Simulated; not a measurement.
# KRuSe3: what a guessed cell relaxes into

Where does this trial cell of KRuSe3 go when cell and atoms are let free?

Program: an electronic-structure code. Level of theory: DFT PBE, scalar-relativistic, plane waves, PAW. These are calculated values, not measurements.

### 1 The structure to begin with

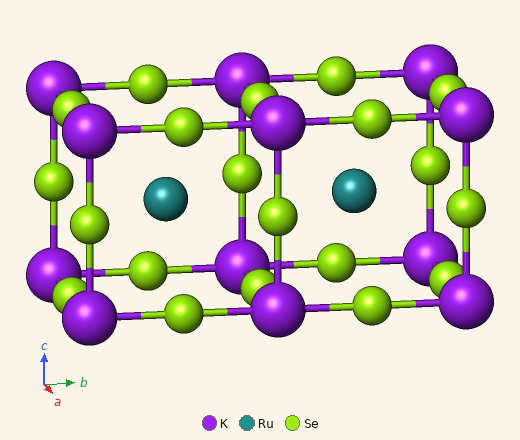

Start, viewed slightly off an axis; potassium purple, ruthenium teal, selenium green. 1×2×1 cells are drawn. Atoms on the faces are drawn again on the opposite ones.

Structure file:

```xyz
5
Lattice="5.1590 0.0000 0.0000 0.0000 5.1590 0.0000 0.0000 0.0000 5.1590" Properties=species:S:1:pos:R:3 pbc="T T T"
K     0.0000    0.0000    0.0000
Ru    2.5795    2.5795    2.5795
Se    2.5795    0.0000    0.0000
Se    0.0000    2.5795    0.0000
Se    0.0000    0.0000    2.5795
```

Recipe of the guess: species swapped into a database cell of NbAgO3 (Pm-3m, No. 221), with K on the Nb sites, Ru on the Ag sites and Se on the O sites. Its size is a rough estimate.

### 2 Probe: one point on a coarse mesh

The input, input.yaml:

```yaml
crystal:
  lattice:
    - [5.15898491, 0.0, 0.0]
    - [0.0, 5.15898491, 0.0]
    - [0.0, 0.0, 5.15898491]
  atoms:
    - { symbol: K, position: [0.0, 0.0, 0.0] }
    - { symbol: Ru, position: [0.5, 0.5, 0.5], spin: 1.0 }
    - { symbol: Se, position: [0.5, 0.0, 0.0] }
    - { symbol: Se, position: [0.0, 0.5, 0.0] }
    - { symbol: Se, position: [0.0, 0.0, 0.5] }
basis:
  ecutwfc: 420
kpoints:
  mp_grid: { grid: [4, 4, 4] }
hamiltonian:
  xc: pbe
scf:
  occupations: { method: gaussian, width: 0.1 }
  lower_state_search: "off"
output:
  forces: true
  stress: true
  eigenvalues: true
  populations: true
magnetization:
  spin_polarized: true
```

Run with:

```sh
$ dft run input.yaml --threads 1 --pin off --max-ram 2048MiB --backend cpu --events-out ev --progress --plain --runs-dir out
```

What it wrote, cut to the lines that bear on the results:

```text
[...]
SCF converged after 25 iterations
Magnetization: 2.5113 μB (37.7556 up, 35.2444 down)
Absolute magnetization: 3.5987 μB (∫|ρ↑−ρ↓|, with the PAW one-centre terms)
Spin contamination: 0.6430 ħ² per cell (⟨S²⟩ above its minimum at these occupations)
Per-site moments (μB) at R_I (Å): [(-0.007497485592342228, 1.0640406376875), (2.9866883594430544, 1.5047807007337792), (-0.1142835084167552, 1.0640406376875), (-0.11428350841675501, 1.0640406376875), (-0.11428350841675523, 1.0640406376875)]
Free energy (F): -23814.781759 eV
[...]
E sigma→0 (E₀):  -23814.768172 eV
Entropy (-TS):   -0.027173 eV (-5.435 meV/atom)
Fermi energy:    6.614215 eV
[...]
  atom   2  Ru     0.00000000    -0.00000000     0.00000000
  atom   3  Se    -0.00000000     0.00000000     0.00000000
  atom   4  Se     0.00000000     0.00000000    -0.00000000
  atom   5  Se     0.00000000    -0.00000000     0.00000000
[...]
--- Stress (GPa, compression-positive) ---
        5.024155       0.000000       0.000000
        0.000000       5.024155       0.000000
        0.000000       0.000000       5.024155
  P = ⅓ Tr σ = 5.0242 GPa (50.242 kbar)
--- Band table (eV; the first three rows and the last of 20) ---
[...]
--- Löwdin populations: 5 sites ---
  site symbol       q [e]    m [muB]
     0      K      8.2449     0.0054
     1     Ru     15.3441     3.0236
     2     Se     16.3770    -0.1760
     3     Se     16.3770    -0.1760
     4     Se     16.3770    -0.1760
  spilling = 0.003835 (of n_electrons = 73.000000)
```

Wall time 17 s (1 thread of Arm Neoverse V1, shared host); peak memory 0.44 GiB.

Per atom:

| atom | moment in the atom's sphere (μB) | Löwdin electrons |
| --- | --- | --- |
| K1 | -0.01 | 8.24 |
| Ru2 | 2.99 | 15.34 |
| Se3 | -0.11 | 16.38 |
| Se4 | -0.11 | 16.38 |
| Se5 | -0.11 | 16.38 |

The Löwdin counts miss 0.28 of the 73 electrons, which the atomic orbitals do not span, so they are no charges.

The probe gives pressure 5.0 GPa, largest force 0.00 eV/Å, gap on this mesh none (metal). A cheap, loose relaxation comes first.

### 3 Rough relaxation on the coarse mesh

Changes to input.yaml since step 2:

```diff
@@ -27 +27,6 @@
   spin_polarized: true
+relax:
+  adjacent_minimum: "off"
+  f_tol: 0.04
+  max_steps: 70
+  cell: { stress_tol: 0.4 }
```

Run with:

```sh
$ dft run input.yaml --threads 1 --pin off --max-ram 2048MiB --backend cpu --events-out ev --progress --plain --runs-dir out
```

What it wrote:

```text
Warning: RAYON_NUM_THREADS=1 ignored (pool sized by the plan → 1); use --threads N
Engine: dft, aarch64-unknown-linux-gnu
Pseudopotentials: kind: paw
Pseudopotential: K, paw, valence charge 9, recommended cutoff 420 eV (normal), K.paw
Pseudopotential: Ru, paw, valence charge 16, recommended cutoff 420 eV (normal), Ru.paw
Pseudopotential: Se, paw, valence charge 16, recommended cutoff 420 eV (normal), Se.paw
Functional definition: PBE
  parameter kappa = 0.804
  parameter beta = 0.06672455060314922
  exchange = pbe_x(kappa = kappa, mu = beta*pi^2/3)
  correlation = pbe_c(beta = beta)
Crystal: 5 atoms, lattice volume = 137.307 Å³
Basis set: ecut = 420 eV, 2721 PW (Γ), exchange–correlation on 72×72×72 points (8 copies of the dense FFT grid, shifted against one another)
Bands: 45, of which v1, the nominal top of the filled ones, is band 37 counted from 1 (36 counted from 0)
Symmetry: 48 space group operations
Space group: Pm-3m (ITA 221), of the structure as read, at distance tolerance 5.2e-5 Å
Magnetic group: BNS 221.92 (UNI 1594), of the structure as read, at distance tolerance 5.2e-5 Å
k-points: 10 of 64
Non-local potential: K, projectors of the file, l = 0: 3, l = 1: 2, l = 2: 2
Non-local potential: Ru, projectors of the file, l = 0: 3, l = 1: 2, l = 2: 2, l = 3: 1
Non-local potential: Se, projectors of the file, l = 0: 2, l = 1: 2, l = 2: 3, l = 3: 1
PAW form: soft (Blöchl's): semilocal exchange-correlation on the pseudo side does not see the compensation charge
PAW one-centre angular grid: K, 110 points (default); XC on 64 Gauss nodes
PAW one-centre angular grid: Ru, 590 points (default); XC on 64 Gauss nodes
PAW one-centre angular grid: Se, 590 points (default); XC on 64 Gauss nodes
Initial density: superposition of atomic densities (chi_scale 0.1, normalization cell, long waves kept (reshape's long-wave potential 0.00 eV rms))
Starting moments: Σ|m| = 1 μB on 1 of 5 sites
Initial wavefunctions: pseudopotential atomic-orbital guess
Functional: x = pbe(κ = 0.804, μ = 0.2195149727645171), c = pbe(β = 0.06672455060314922)
SCF iter   1: F=—  HF=-23817.887078 eV  |F-HF|=—  |Δ(HF+E_count)|=         —  Δρ=7.63e-2 (↑2.76e-2 ↓7.63e-2)  dr2=4.11e1  dr2_m=1.27e0  M=2.857 μB ∫|m|=3.230 μB  β_m=1.00  ethr=3.10e-3  ⟨swp⟩=8.1  Hψ=3644  notcnv=0
preconditioner: auto → Kerker (q_TF=auto, 2.456 Å⁻¹)  [metal: Δε(μ)=0.014 eV  Ē_g=9.196 eV  σ=0.100 eV  W_gap=0.08  n_scr=32 (ndim 8)  ℏωp=18.2 eV  f_vac=0.008  D(μ)=7.74/eV (n_scr^D=80)]
spin=Collinear: Kerker preconditioning applied to the charge; magnetization (m = ρ↑ − ρ↓) channel mixes plain (no charge-response kernel on spin).
SCF iter   2: F=—  HF=-23816.833244 eV  |F-HF|=—  |Δ(HF+E_count)|=    1.05e0  Δρ=6.38e-2 (↑2.72e-2 ↓6.38e-2)  dr2=1.94e1  dr2_m=6.72e-1  M=1.641 μB ∫|m|=1.706 μB  β_m=0.30  ethr=3.10e-3  ⟨swp⟩=2.9  Hψ=1731  notcnv=0  defer=30
SCF iter   3: F=—  HF=-23815.833272 eV  |F-HF|=—  |Δ(HF+E_count)|=    1.00e0  Δρ=3.99e-2 (↑1.73e-2 ↓3.99e-2)  dr2=9.57e0  dr2_m=6.39e-1  M=3.393 μB ∫|m|=4.183 μB  β_m=1.00  ethr=3.10e-3  ⟨swp⟩=2.1  Hψ=1285  notcnv=0  defer=53
SCF iter   4: F=—  HF=-23814.655773 eV  |F-HF|=—  |Δ(HF+E_count)|=    1.18e0  Δρ=3.97e-2 (↑1.21e-2 ↓3.97e-2)  dr2=3.71e0  dr2_m=6.17e-1  M=2.178 μB ∫|m|=2.830 μB  β_m=0.30  ethr=3.10e-3  ⟨swp⟩=2.6  Hψ=1536  notcnv=0  defer=51
SCF iter   5: F=—  HF=-23814.833847 eV  |F-HF|=—  |Δ(HF+E_count)|=   1.78e-1  Δρ=3.04e-2 (↑1.05e-2 ↓3.04e-2)  dr2=6.24e0  dr2_m=2.06e-1  M=3.986 μB ∫|m|=4.297 μB  β_m=1.00  ethr=3.10e-3  ⟨swp⟩=2.2  Hψ=1143  notcnv=0  defer=43
SCF iter   6: F=—  HF=-23814.605096 eV  |F-HF|=—  |Δ(HF+E_count)|=   2.29e-1  Δρ=1.64e-2 (↑1.64e-2 ↓1.16e-2)  dr2=3.06e0  dr2_m=8.05e-3  M=3.989 μB ∫|m|=4.104 μB  β_m=0.30  ethr=3.10e-3  ⟨swp⟩=2.2  Hψ=1011  notcnv=0  defer=38
SCF iter   7: F=—  HF=-23814.584746 eV  |F-HF|=—  |Δ(HF+E_count)|=   2.04e-2  Δρ=2.67e-2 (↑1.32e-2 ↓2.67e-2)  dr2=8.24e-1  dr2_m=4.85e-1  M=2.675 μB ∫|m|=3.229 μB  β_m=0.30  ethr=3.10e-3  ⟨swp⟩=1.5  Hψ=973  notcnv=0  defer=35
SCF iter   8: F=—  HF=-23814.678113 eV  |F-HF|=—  |Δ(HF+E_count)|=   9.34e-2  Δρ=2.06e-2 (↑8.40e-3 ↓2.06e-2)  dr2=6.59e-1  dr2_m=2.49e-1  M=2.612 μB ∫|m|=3.230 μB  β_m=0.30  ethr=1.13e-3  ⟨swp⟩=1.5  Hψ=967  notcnv=0  defer=35
SCF iter   9: F=—  HF=-23815.145697 eV  |F-HF|=—  |Δ(HF+E_count)|=   4.68e-1  Δρ=4.07e-2 (↑1.48e-2 ↓4.07e-2)  dr2=9.55e0  dr2_m=3.10e-1  M=4.456 μB ∫|m|=4.506 μB  β_m=1.00  ethr=9.03e-4  ⟨swp⟩=2.5  Hψ=1196  notcnv=0  defer=37
SCF iter  10: F=—  HF=-23814.648190 eV  |F-HF|=—  |Δ(HF+E_count)|=   4.98e-1  Δρ=1.99e-2 (↑1.99e-2 ↓1.57e-2)  dr2=4.81e0  dr2_m=5.85e-3  M=4.441 μB ∫|m|=4.485 μB  β_m=0.30  ethr=9.03e-4  ⟨swp⟩=2.5  Hψ=1300  notcnv=0  defer=47
SCF iter  11: F=—  HF=-23814.658344 eV  |F-HF|=—  |Δ(HF+E_count)|=   1.02e-2  Δρ=1.89e-2 (↑1.89e-2 ↓1.48e-2)  dr2=4.31e0  dr2_m=5.55e-3  M=4.409 μB ∫|m|=4.456 μB  β_m=0.30  ethr=9.03e-4  ⟨swp⟩=1.0  Hψ=937  notcnv=0  defer=45
Mixer restart at iter 11: flushing history
spin-set hold released at iteration 11 (site moments contracting): the magnetisation degrees of freedom join the quasi-Newton model from the next iteration; the mixer history was flushed
SCF iter  12: F=—  HF=-23814.964277 eV  |F-HF|=—  |Δ(HF+E_count)|=   3.06e-1  Δρ=6.63e-2 (↑1.56e-2 ↓6.63e-2)  dr2=1.21e1  dr2_m=1.86e0  M=2.201 μB ∫|m|=2.244 μB  β_m=0.12  ethr=9.03e-4  ⟨swp⟩=2.9  Hψ=1209  notcnv=0  defer=45  recentre
SCF iter  13: F=—  HF=-23814.567456 eV  |F-HF|=—  |Δ(HF+E_count)|=   3.97e-1  Δρ=1.48e-2 (↑1.48e-2 ↓6.71e-3)  dr2=3.44e-1  dr2_m=1.39e-1  M=3.578 μB ∫|m|=3.730 μB  β_m=0.06  ethr=9.03e-4  ⟨swp⟩=2.0  Hψ=1294  notcnv=0  defer=39
SCF iter  14: F=—  HF=-23814.591913 eV  |F-HF|=—  |Δ(HF+E_count)|=   2.45e-2  Δρ=1.64e-2 (↑1.33e-2 ↓1.64e-2)  dr2=3.45e-2  dr2_m=2.77e-1  M=3.097 μB ∫|m|=3.450 μB  β_m=0.23  ethr=4.72e-4  ⟨swp⟩=1.0  Hψ=880  notcnv=0  defer=39
SCF iter  15: F=—  HF=-23814.678800 eV  |F-HF|=—  |Δ(HF+E_count)|=   8.69e-2  Δρ=1.50e-2 (↑9.55e-3 ↓1.50e-2)  dr2=1.06e-1  dr2_m=1.86e-1  M=2.852 μB ∫|m|=3.459 μB  β_m=0.72  ethr=4.72e-5  ⟨swp⟩=2.0  Hψ=1511  notcnv=0  defer=39
SCF iter  16: F=—  HF=-23814.779108 eV  |F-HF|=—  |Δ(HF+E_count)|=   1.00e-1  Δρ=7.89e-3 (↑3.10e-3 ↓7.89e-3)  dr2=1.68e-1  dr2_m=3.12e-2  M=2.615 μB ∫|m|=3.325 μB  β_m=0.65  ethr=4.72e-5  ⟨swp⟩=2.0  Hψ=1804  notcnv=0  defer=39
SCF iter  17: F=—  HF=-23814.777972 eV  |F-HF|=—  |Δ(HF+E_count)|=   1.14e-3  Δρ=3.22e-3 (↑1.71e-3 ↓3.22e-3)  dr2=3.37e-2  dr2_m=5.24e-3  M=2.578 μB ∫|m|=3.439 μB  β_m=0.65  ethr=4.72e-5  ⟨swp⟩=2.0  Hψ=1030  notcnv=0  defer=40
SCF iter  18: F=—  HF=-23814.778885 eV  |F-HF|=—  |Δ(HF+E_count)|=   9.13e-4  Δρ=2.13e-3 (↑9.87e-4 ↓2.13e-3)  dr2=6.55e-3  dr2_m=2.06e-3  M=2.550 μB ∫|m|=3.527 μB  β_m=0.82  ethr=4.61e-5  ⟨swp⟩=1.0  Hψ=858  notcnv=0  defer=40
SCF iter  19: F=—  HF=-23814.780926 eV  |F-HF|=—  |Δ(HF+E_count)|=   2.04e-3  Δρ=1.77e-3 (↑8.69e-4 ↓1.77e-3)  dr2=8.05e-3  dr2_m=1.44e-3  M=2.468 μB ∫|m|=3.720 μB  β_m=0.85  ethr=8.98e-6  ⟨swp⟩=2.2  Hψ=1190  notcnv=0  defer=40
SCF iter  20: F=—  HF=-23814.781388 eV  |F-HF|=—  |Δ(HF+E_count)|=   4.62e-4  Δρ=7.13e-4 (↑2.18e-4 ↓7.13e-4)  dr2=1.54e-4  dr2_m=1.98e-4  M=2.482 μB ∫|m|=3.645 μB  β_m=0.93  ethr=8.98e-6  ⟨swp⟩=1.1  Hψ=886  notcnv=0  defer=40
SCF iter  21: F=—  HF=-23814.781661 eV  |F-HF|=—  |Δ(HF+E_count)|=   2.73e-4  Δρ=4.95e-4 (↑6.30e-5 ↓4.95e-4)  dr2=5.59e-4  dr2_m=7.92e-5  M=2.499 μB ∫|m|=3.612 μB  β_m=0.93  ethr=2.11e-7  ⟨swp⟩=2.0  Hψ=1530  notcnv=0  defer=40
SCF iter  22: F=—  HF=-23814.781725 eV  |F-HF|=—  |Δ(HF+E_count)|=   6.42e-5  Δρ=1.43e-4 (↑1.72e-5 ↓1.43e-4)  dr2=5.76e-5  dr2_m=6.57e-6  M=2.507 μB ∫|m|=3.616 μB  β_m=0.96  ethr=2.11e-7  ⟨swp⟩=2.0  Hψ=1398  notcnv=0  defer=40
SCF iter  23: F=—  HF=-23814.781759 eV  |F-HF|=—  |Δ(HF+E_count)|=   3.37e-5  Δρ=4.42e-5 (↑6.82e-6 ↓4.42e-5)  dr2=8.62e-6  dr2_m=6.14e-7  M=2.510 μB ∫|m|=3.617 μB  β_m=0.98  ethr=7.90e-8  ⟨swp⟩=1.1  Hψ=868  notcnv=0  defer=40
SCF iter  24: F=—  HF=-23814.781759 eV  |F-HF|=—  |Δ(HF+E_count)|=   1.62e-7  Δρ=1.14e-5 (↑3.46e-6 ↓1.14e-5)  dr2=6.97e-7  dr2_m=3.36e-8  M=2.511 μB ∫|m|=3.616 μB  β_m=0.95  ethr=1.18e-8  ⟨swp⟩=1.0  Hψ=854  notcnv=0  defer=40
iter 25 did not close the SCF: its close was put off until two iterations running show no level that it waits for move by more than its bar (scf_convergence_deferred on its scf_iter line)
SCF iter  25: F=-23814.781759 eV  HF=-23814.781759 eV  |F-HF|=4.84e-10  |Δ(HF+E_count)|=   2.26e-9  Δρ=6.65e-7 (↑6.65e-7 ↓5.48e-7)  dr2=2.20e-9  dr2_m=1.63e-10  M=2.511 μB ∫|m|=3.617 μB  β_m=0.95  ethr=1.37e-10  ⟨swp⟩=9.3  Hψ=4174  notcnv=0
iter 26 did not close the SCF: its close was put off until two iterations running show no level that it waits for move by more than its bar (scf_convergence_deferred on its scf_iter line)
SCF iter  26: F=-23814.781759 eV  HF=-23814.781759 eV  |F-HF|=1.75e-10  |Δ(HF+E_count)|=  9.53e-10  Δρ=2.20e-7 (↑2.03e-7 ↓2.20e-7)  dr2=2.78e-10  dr2_m=1.48e-11  M=2.511 μB ∫|m|=3.617 μB  β_m=0.89  ethr=3.02e-12  ⟨swp⟩=1.0  Hψ=2550  notcnv=0
SCF iter  27: F=-23814.781759 eV  HF=-23814.781759 eV  |F-HF|=2.18e-11  |Δ(HF+E_count)|=  6.55e-11  Δρ=1.19e-7 (↑9.81e-8 ↓1.19e-7)  dr2=3.10e-11  dr2_m=8.93e-12  M=2.511 μB ∫|m|=3.617 μB  ethr=1.00e-12  ⟨swp⟩=1.0  Hψ=2525  notcnv=0
SCF 1 converged in 27 iterations: F = -23814.781759 eV  dr2 = 3.10e-11
relax step   1: F+E_penalty+E_count = -23814.78175910 eV  Δ(F+E_penalty+E_count) = +0.000e0 eV  max|allowed force component| = 7.548e-28 eV/Å  Δτ_max = 0.0000 Å  P = +5.024 GPa  Ω = 137.307 Å³  (27 SCF iters, dr2 threshold 1.00e-7 eV, accepted)
[... 18 lines left out ...]
relax step   2: F+E_penalty+E_count = -23815.09973439 eV  Δ(F+E_penalty+E_count) = -3.180e-1 eV  max|allowed force component| = 1.173e-29 eV/Å  Δτ_max = 0.0000 Å  P = +1.742 GPa  Ω = 153.181 Å³  energy of the carried Pulay correction = -1.396e-3 eV  (9 SCF iters, dr2 threshold 5.00e-7 eV, accepted)
[... 15 lines left out ...]
relax step   3: F+E_penalty+E_count = -23815.16490458 eV  Δ(F+E_penalty+E_count) = -6.517e-2 eV  max|allowed force component| = 3.677e-29 eV/Å  Δτ_max = 0.0000 Å  P = +0.440 GPa  Ω = 163.183 Å³  energy of the carried Pulay correction = -2.200e-3 eV  (9 SCF iters, dr2 threshold 5.00e-7 eV, accepted)
[... 16 lines left out ...]
relax step   4: F+E_penalty+E_count = -23815.17026497 eV  Δ(F+E_penalty+E_count) = -5.360e-3 eV  max|allowed force component| = 1.522e-29 eV/Å  Δτ_max = 0.0000 Å  P = +0.059 GPa  Ω = 166.864 Å³  energy of the carried Pulay correction = -2.483e-3 eV  (9 SCF iters, dr2 threshold 4.84e-7 eV, accepted)
[... 15 lines left out ...]
relax step   5: F+E_penalty+E_count = -23815.17384632 eV  Δ(F+E_penalty+E_count) = -3.581e-3 eV  max|allowed force component| = 1.001e-29 eV/Å  Δτ_max = 0.0000 Å  P = +0.098 GPa  Ω = 166.864 Å³  stress off target by 9.81e-2 GPa  SCF on the basis re-selected at this cell (its energy is not comparable with the rows above)  (9 SCF iters)
basis re-selected at this cell: Δ(F+E_penalty+E_count) = -3.581e-3 eV, ΔP = +0.039 GPa vs the last step (what re-selecting the basis moved, of the pressure what is left beyond the Pulay correction that the steps carried, after the strain that the cell walked since its last selection, with what the two solves' SCF thresholds leave and, on support functions, any second-order correction that the steps lacked; it is no measure of the basis error at this ecutwfc). The dense FFT grid was sized anew with the basis: this SCF ran on 40×40×40 points, the steps before it on 36×36×36, so part of this shift can come from that change (see relax.cell in the input reference). This SCF's stress stands 9.81e-2 GPa from its target on what of the cell is left free (relax.cell.stress_tol is 4.00e-1 GPa) and its largest allowed force component is 1.00e-29 eV/Å (relax.f_tol is 4.00e-2 eV/Å): within both
SCF converged after 9 iterations
Magnetization: 2.1291 μB (37.5646 up, 35.4354 down)
Absolute magnetization: 4.2441 μB (∫|ρ↑−ρ↓|, with the PAW one-centre terms)
Spin contamination: 1.0884 ħ² per cell (⟨S²⟩ above its minimum at these occupations)
Per-site moments (μB) at R_I (Å): [(-0.013703429663337879, 1.135486069658166), (3.1245666039542748, 1.6058197995962993), (-0.2411791454211529, 1.135486069658166), (-0.2411791454211528, 1.135486069658166), (-0.2411791454211528, 1.135486069658166)]
Free energy (F): -23815.173846 eV
Harris-Foulkes:  -23815.173846 eV  (|F-HF|=5.28e-10)
Internal energy: -23815.138727 eV  (E = F + TS)
E sigma→0 (E₀):  -23815.156287 eV
Entropy (-TS):   -0.035119 eV (-7.024 meV/atom)
Fermi energy:    4.330536 eV
--- Per-component energies (eV) ---
  E_band       = -1711.709135
  E_kinetic    = 1117.525315
  E_local      = -10981.422710  (includes V_loc(G=0)·N_el)
  E_nonlocal   = -1419.658330
  E_hartree    = 4928.743628
  E_xc         = -627.671827
  E_vxc        = -683.795027  (∫ρ·V_xc dr)
  E_paw        = -9981.776776  (= ΣΔE_a)
  E_vpaw       = 398.157365  (= ΣTr[D̂ρ^β])
  E_aug_tail   = -0.001880  (compensation charges beyond the density's cutoff)
  E_ewald      = -6850.876147
  E_smearing   = -0.035119  (= −TS)
  E_closure    = 0.000000  (closes the sum)
  Σ components = -23815.173846   (vs F -23815.173846, Δ=0.00e0)
--- Forces (eV/Å), atoms counted from 1 ---
  atom   1  K     -0.00000000    -0.00000000    -0.00000000
  atom   2  Ru    -0.00000000    -0.00000000     0.00000000
  atom   3  Se     0.00000000     0.00000000    -0.00000000
  atom   4  Se    -0.00000000     0.00000000     0.00000000
  atom   5  Se    -0.00000000     0.00000000    -0.00000000
  max |Σ_I F_I| component: 1.31e-29 eV/Å
--- Stress (GPa, compression-positive) ---
        0.098140      -0.000000      -0.000000
       -0.000000       0.098140       0.000000
       -0.000000       0.000000       0.098140
  P = ⅓ Tr σ = 0.0981 GPa (0.981 kbar)
--- Band table (eV; the first three rows and the last of 20) ---
  k-point 0 ↑: bands = ["-69.0164", "-42.5674", "-42.5674", "-42.5674", "-42.5674", "-42.5674", "-42.5671", "-42.5252", "-42.5252", "-42.5252", "-42.5246", "-42.5246", "-42.5246", "-42.5155", "-42.5151", "-42.5151", "-39.1047", "-39.1047", "-39.1047", "-23.7224", "-7.5866", "-7.5866", "-7.5866", "-7.3427", "-6.7855", "-6.7855", "2.1155", "2.1155", "2.1155", "2.6169", "2.6169", "2.8778", "2.8778", "2.8778", "4.0510", "4.0510", "4.0510", "4.4103", "4.9993", "4.9993", "4.9993", "10.1212", "10.1212", "10.1212", "10.9431"]
[... 3 lines left out ...]
--- Relaxed structure (4 steps of the walk, 4 accepted, 1 SCFs on fresh bases) ---
  F+E_penalty+E_count = -23815.17384632 eV   max|allowed force component| = 1.001e-29 eV/Å   (the final SCF, on the basis selected at the relaxed cell)
  cell:  # Å, volume = 166.8643 Å³
    - [5.505387004403229, -3.097537327222804e-33, -6.4197664812907865e-34]
    - [1.548768663611402e-33, 5.505387004403229, 0.0]
    - [-5.1358131850326295e-34, 2.5679065925163143e-34, 5.505387004403229]
  atoms:
    - { symbol: K, position: [-1.41362203029771e-33, 1.5928135552650639e-34, 5.475296596203531e-35] }
    - { symbol: Ru, position: [0.5, 0.5, 0.5] }
    - { symbol: Se, position: [0.5, 2.339444909294603e-34, -1.9910169440723387e-35] }
    - { symbol: Se, position: [6.520580491843706e-34, 0.5, 2.986525416129305e-35] }
    - { symbol: Se, position: [2.7874237216923168e-34, 1.0950593192456067e-34, 0.5] }
--- Löwdin populations: 5 sites ---
  site symbol       q [e]    m [muB]
     0      K      8.2954     0.0012
     1     Ru     15.3224     3.1622
     2     Se     16.3935    -0.3506
     3     Se     16.3935    -0.3506
     4     Se     16.3935    -0.3506
  spilling = 0.002763 (of n_electrons = 73.000000)
```

Wall time 55 s (1 thread of Arm Neoverse V1, shared host); peak memory 0.5 GiB.

The steps of the relaxation:

```csv
step,E - E(step 1) (eV/cell),largest force component (eV/Å),pressure (GPa),volume (Å³)
1,0.0000,0.0000,5.02,137.31
2,-0.3180,0.0000,1.74,153.18
3,-0.3831,0.0000,0.44,163.18
4,-0.3885,0.0000,0.06,166.86
5,-0.3921,0.0000,0.10,166.86
```

Step 1 is the start. Step 5 repeats the geometry before it on a plane-wave basis chosen anew for that cell, so its energy need not be comparable with the rows above.

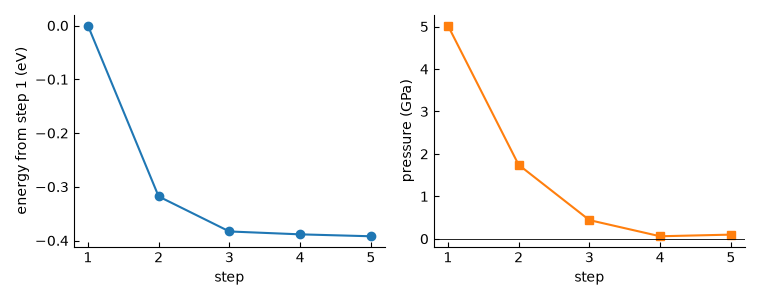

Energy and pressure along the relaxation.

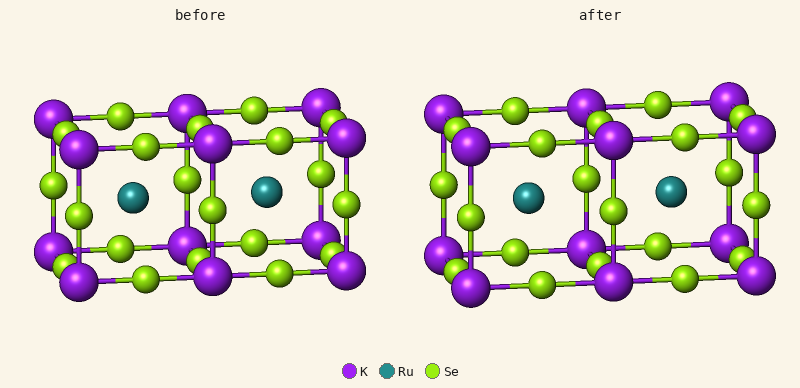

Before and after, at one scale.

|  | before | after | change |
| --- | --- | --- | --- |
| a (Å) | 5.159 | 5.505 | +6.7 % |
| b (Å) | 5.159 | 5.505 | +6.7 % |
| c (Å) | 5.159 | 5.505 | +6.7 % |
| volume (Å³/atom) | 27.46 | 33.37 | +21.5 % |
| shortest distance (Å) | 2.579 | 2.753 | +6.7 % |
| space group (0.01 Å) | Pm-3m | Pm-3m | same |

The run keeps the 48 symmetry operations of the start, so it could not have lowered the symmetry.

Per atom:

| atom | moment in the atom's sphere (μB) | Löwdin electrons |
| --- | --- | --- |
| K1 | -0.01 | 8.30 |
| Ru2 | 3.12 | 15.32 |
| Se3 | -0.24 | 16.39 |
| Se4 | -0.24 | 16.39 |
| Se5 | -0.24 | 16.39 |

The Löwdin counts miss 0.20 of the 73 electrons, which the atomic orbitals do not span, so they are no charges.

(Continued in part 2 of 3.)
